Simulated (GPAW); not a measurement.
# The Se K absorption edge of CdSe

CdSe in the cubic space group F4̄3m; a = 6.141 Å. The nearest neighbours of the Se atom in question are four Cd at 2.66 Å. GPAW gave the spectrum, with PBE and dipole transitions into the empty bands. One of the 8 atoms of the repeated cell carries a full core hole. The lines are broadened by a Gaussian of 2.33 eV full width that widens to 3.5 eV at 25 eV.

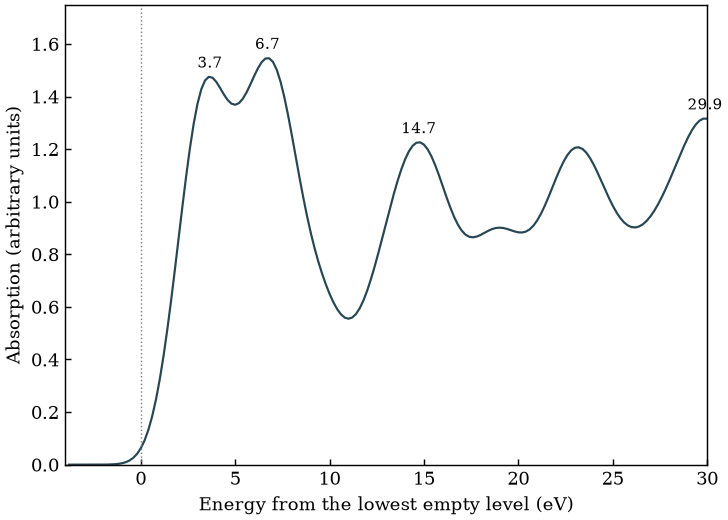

The curve peaks 6.7 eV above the lowest empty level, with others at 3.7 eV, 14.7 eV, 19.0 eV, 23.1 eV and 29.9 eV. Half of the greatest height is reached at 1.9 eV. The holes repeat every 6.1 Å, close enough that they may still act on each other. The cell is a computed one, so distances may differ a little from measured ones.

What the underlying runs cost (GPAW, PBE, CdSe, cutoff 430 eV), all on 2 MPI ranks of Arm Neoverse V1, shared host:

| run | atoms | k-mesh | spectrum's k-mesh | empty bands | core hole | wall time |
| --- | --- | --- | --- | --- | --- | --- |
| SCF | 2 | 7×7×7 | – | – | – | 7.2 s |
| core-level spectrum | 8 | 3×3×3 | 3×3×3 | 140 | FCH | 92 s |
